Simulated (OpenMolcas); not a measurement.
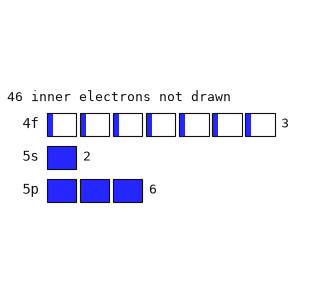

Fig. 1: The outer shells of the leading configuration of the lowest level: a box for each of the 2l + 1 orbitals, shaded by the share of the shell that is filled, with the electron count at the right.

Nd³⁺: multiconfigurational calculation (part 1 of 2)

Nd³⁺, among 4 point charges of −2 e at 2.64 Å, tetrahedron (Td), whose field is part of the energies. Computed at this level: state-averaged CASSCF, active space 3 electrons in the shell 4f, basis ANO-RCC-VDZP, DKH2 scalar Hamiltonian, spin-orbit coupling by RASSI with atomic mean-field integrals (OpenMolcas).

Input:
```
&GATEWAY
Coord
1

Nd 0.0 0.0 0.0
Basis=ANO-RCC-VDZP
Group=NoSym
NoMove
AngMom=0.0 0.0 0.0
AMFI
XField
4 Angstrom 0
1.524205 1.524205 1.524205 -2.000000
1.524205 -1.524205 -1.524205 -2.000000
-1.524205 1.524205 -1.524205 -2.000000
-1.524205 -1.524205 1.524205 -2.000000
&SEWARD
&RASSCF
FileOrb=start.orb
Symmetry=1
Spin=4
nActEl=3 0 0
Inactive=27
Ras2=7
CIRoot=35 35 1
SDav=35
CIMx=300
Iter=120 100
PrWF=0.3
OrbListing=Nothing
MaxOrb=0
>>> COPY $Project.JobIph JOB001
&RASSCF
FileOrb=start.orb
Symmetry=1
Spin=2
nActEl=3 0 0
Inactive=27
Ras2=7
CIRoot=112 112 1
SDav=112
CIMx=300
Iter=120 100
PrWF=0.3
OrbListing=Nothing
MaxOrb=0
CIOnly
>>> COPY $Project.JobIph JOB002
&RASSI
NrOfJobIphs=2 35 89
1 2 3 4 5 6 7 8 9 10 11 12 13 14 15 16 17 18 19 20 21 22 23 24 25 26 27
28 29 30 31 32 33 34 35
1 2 3 4 5 6 7 8 9 10 11 12 13 14 15 16 17 18 19 20 21 22 23 24 25 26 27
28 29 30 31 32 33 34 35 36 37 38 39 40 41 42 43 44 45 46 47 48 49 50 51
52 53 54 55 56 57 58 59 60 61 62 63 64 65 66 67 68 69 70 71 72 73 74 75
76 77 78 79 80 81 82 83 84 85 86 87 88 89
IphNames
JOB001
JOB002
EJob
SpinOrbit
DIPRint=1.0
SOCoupling=1000.0
Subsets=2
Property=9
'ANGMOM' 1 'ANGMOM' 2 'ANGMOM' 3 'MLTPL  1' 1 'MLTPL  1' 2 'MLTPL  1' 3
'AMFI' 1 'AMFI' 2 'AMFI' 3
SOProperty=3
'ANGMOM' 1 'ANGMOM' 2 'ANGMOM' 3
```

The file start.orb holds starting orbitals from an earlier step. A driver script formed the levels outside the program, from RASSI's spin-orbit matrix and the active-space energies, averaged over the components of each term or state.

Launched with:
```bash
OMP_NUM_THREADS=1 MOLCAS_MEM=2252 MOLCAS_PROJECT=a pymolcas a.inp > a.log  # once for each step of the input, in one work folder
```

Output (extracts):
```
--- SEWARD ---
Basis set label: ND.ANO-RCC...7S6P4D2F1G.

      Electronic valence basis set:
      ------------------
      Associated Effective Charge  60.000000 au
      Associated Actual Charge     60.000000 au
      Nuclear Model: Point charge

      Shell  nPrim  nBasis  Cartesian Spherical Contaminant
         s      25       7        X
         p      22       6        X
         d      15       4                 X
         f      11       2                 X
         g       4       1                 X
                  Relativistic Douglas-Kroll-Hess integrals:
                    - DKH order of Hamiltonian: 2
                    - DKH order of Properties : 0
                  Atomic mean-field integrals
--- RASSCF ---
Wave function specifications:
      -----------------------------

      Number of closed shell electrons          54
      Number of electrons in active shells       3
      Max number of holes in RAS1 space          0
      Max nr of electrons in RAS3 space          0
      Number of inactive orbitals               27
      Number of active orbitals                  7
      Number of secondary orbitals              34
      Spin quantum number                      1.5
      State symmetry                             1
Orbital specifications:
      -----------------------

      Symmetry species                           1
                                                 a
      Frozen orbitals                            0
      Inactive orbitals                         27
      Active orbitals                            7
      RAS1 orbitals                              0
      RAS2 orbitals                              7
      RAS3 orbitals                              0
      Secondary orbitals                        34
      Deleted orbitals                           0
      Number of basis functions                 68
      Number of CSFs                            35
      Number of root(s) required                35
      Iter CI   SX   CI       RASSCF       Energy    max ROT     max BLB   max BLB  Level Ln srch  Step   QN
          iter iter root      energy       change     param      element    value   shift minimum  type update
 Nr of preliminary CI iterations:   1
      Total energies have been shifted. Add                -9000.00 au
        1   1    8    0  -619.39044403    0.00E+00  -8.26E-02   27  42 1 -2.02E-01*  0.29   0.00    SX    NO
        2   1    8    0  -619.47528969   -8.48E-02* -3.41E-02   21  50 1  6.62E-02*  0.53   0.00    SX    NO
        3   1    8    0  -619.48345873   -8.17E-03* -6.76E-03   27  42 1 -1.54E-02*  0.46   0.00    SX    NO
        4   1    7    0  -619.48422322   -7.64E-04* -3.16E-03   21  50 1  5.27E-03*  0.48   0.00    SX    NO
        5   1    6    0  -619.48431820   -9.50E-05*  8.03E-04   27  43 1  2.49E-03*  0.47   0.96    QN   YES
        6   1    6    0  -619.48433401   -1.58E-05*  3.82E-04   27  43 1  1.03E-03*  0.47   1.48    LS   YES
        7   1    5    0  -619.48433585   -1.84E-06* -2.36E-04   26  38 1 -3.42E-04*  0.47   1.00    QN   YES
        8   1    5    0  -619.48433629   -4.36E-07* -1.18E-04   27  39 1 -1.60E-04*  0.47   1.50    LS   YES
        9   1    5    0  -619.48433634   -5.44E-08* -2.21E-04   27  39 1 -6.81E-05   0.47   1.00    QN   YES
       10   1    4    0  -619.48433637   -2.49E-08*  4.26E-05   26  41 1 -1.57E-05   0.47   0.88    QN   YES
       11   1    3    0  -619.48433637   -1.54E-09  -2.38E-06   25  40 1 -3.48E-06   0.47   1.04    QN   YES
      Convergence after 11 iterations
       12   1    3    0  -619.48433637   -6.37E-11  -2.38E-06   27  42 1 -8.90E-07   0.47   1.04    QN   YES
      Natural orbitals and occupation numbers for root  1
      sym 1:   0.433248   0.203795   0.498820   0.498820   0.498820   0.433248   0.433248
      Natural orbitals and occupation numbers for root  2
      sym 1:   0.054873   0.206735   0.305762   0.669963   0.434976   0.556361   0.771329
      Natural orbitals and occupation numbers for root  3
      sym 1:   0.530210   0.084395   0.786251   0.615675   0.191097   0.442908   0.349464
::    RASSCF root number  1 Total energy:  -9619.55122471
::    RASSCF root number  2 Total energy:  -9619.55115076
::    RASSCF root number  3 Total energy:  -9619.55115076
::    RASSCF root number  4 Total energy:  -9619.55115076
::    RASSCF root number  5 Total energy:  -9619.55105988
::    RASSCF root number  6 Total energy:  -9619.55105988
::    RASSCF root number  7 Total energy:  -9619.55105988
::    RASSCF root number  8 Total energy:  -9619.55088083
::    RASSCF root number  9 Total energy:  -9619.55067125
::    RASSCF root number 10 Total energy:  -9619.55067125
::    RASSCF root number 11 Total energy:  -9619.55067125
::    RASSCF root number 12 Total energy:  -9619.55063215
::    RASSCF root number 13 Total energy:  -9619.55063215
::    RASSCF root number 14 Total energy:  -9619.48480308
::    RASSCF root number 15 Total energy:  -9619.48439494
::    RASSCF root number 16 Total energy:  -9619.48439494
::    RASSCF root number 17 Total energy:  -9619.48439494
::    RASSCF root number 18 Total energy:  -9619.48434724
::    RASSCF root number 19 Total energy:  -9619.48412983
::    RASSCF root number 20 Total energy:  -9619.48412983
::    RASSCF root number 21 Total energy:  -9619.48412983
::    RASSCF root number 22 Total energy:  -9619.44687542
::    RASSCF root number 23 Total energy:  -9619.44661791
::    RASSCF root number 24 Total energy:  -9619.44661791
::    RASSCF root number 25 Total energy:  -9619.44661791
::    RASSCF root number 26 Total energy:  -9619.44643282
::    RASSCF root number 27 Total energy:  -9619.44643282
::    RASSCF root number 28 Total energy:  -9619.44564713
::    RASSCF root number 29 Total energy:  -9619.44564713
::    RASSCF root number 30 Total energy:  -9619.44564713
--- RASSCF ---
Wave function specifications:
      -----------------------------

      Number of closed shell electrons          54
      Number of electrons in active shells       3
      Max number of holes in RAS1 space          0
      Max nr of electrons in RAS3 space          0
      Number of inactive orbitals               27
      Number of active orbitals                  7
      Number of secondary orbitals              34
      Spin quantum number                      0.5
      State symmetry                             1
Orbital specifications:
      -----------------------

      Symmetry species                           1
                                                 a
      Frozen orbitals                            0
      Inactive orbitals                         27
      Active orbitals                            7
      RAS1 orbitals                              0
      RAS2 orbitals                              7
      RAS3 orbitals                              0
      Secondary orbitals                        34
      Deleted orbitals                           0
      Number of basis functions                 68
      Number of CSFs                           112
      Number of root(s) required               112
      Iter CI   SX   CI       RASSCF       Energy    max ROT     max BLB   max BLB  Level Ln srch  Step   QN
          iter iter root      energy       change     param      element    value   shift minimum  type update
 Nr of preliminary CI iterations:   1
        1   1    0    0 -9619.38362055    0.00E+00   0.00E+00   31  56 1 -8.05E-03*  0.00   0.00    SX    NO
      Natural orbitals and occupation numbers for root  1
      sym 1:   0.406641   0.398819   0.402679   0.471459   0.425441   0.443666   0.451295
      Natural orbitals and occupation numbers for root  2
      sym 1:   0.406249   0.398405   0.414283   0.475141   0.417836   0.455530   0.432556
      Natural orbitals and occupation numbers for root  3
      sym 1:   0.451461   0.398925   0.478131   0.417606   0.432402   0.406763   0.414712
::    RASSCF root number  1 Total energy:  -9619.48547696
::    RASSCF root number  2 Total energy:  -9619.48547696
::    RASSCF root number  3 Total energy:  -9619.48547696
::    RASSCF root number  4 Total energy:  -9619.48544338
::    RASSCF root number  5 Total energy:  -9619.48544338
::    RASSCF root number  6 Total energy:  -9619.48527408
::    RASSCF root number  7 Total energy:  -9619.48527408
::    RASSCF root number  8 Total energy:  -9619.48527408
::    RASSCF root number  9 Total energy:  -9619.48520602
::    RASSCF root number 10 Total energy:  -9619.48520602
::    RASSCF root number 11 Total energy:  -9619.48520602
::    RASSCF root number 12 Total energy:  -9619.46368526
::    RASSCF root number 13 Total energy:  -9619.46368526
::    RASSCF root number 14 Total energy:  -9619.46368526
::    RASSCF root number 15 Total energy:  -9619.46364973
::    RASSCF root number 16 Total energy:  -9619.46364973
::    RASSCF root number 17 Total energy:  -9619.46362718
::    RASSCF root number 18 Total energy:  -9619.46362718
::    RASSCF root number 19 Total energy:  -9619.46362718
::    RASSCF root number 20 Total energy:  -9619.46360218
::    RASSCF root number 21 Total energy:  -9619.45233087
::    RASSCF root number 22 Total energy:  -9619.45233087
::    RASSCF root number 23 Total energy:  -9619.45233087
::    RASSCF root number 24 Total energy:  -9619.45221152
::    RASSCF root number 25 Total energy:  -9619.45221152
::    RASSCF root number 26 Total energy:  -9619.45214686
::    RASSCF root number 27 Total energy:  -9619.45214686
::    RASSCF root number 28 Total energy:  -9619.45214686
::    RASSCF root number 29 Total energy:  -9619.45204175
::    RASSCF root number 30 Total energy:  -9619.45168000
```

(Continued in part 2.) Outcome of the run: converged.

Cost: the OpenMolcas run behind this took 30 s of wall time on one thread (processor not recorded).
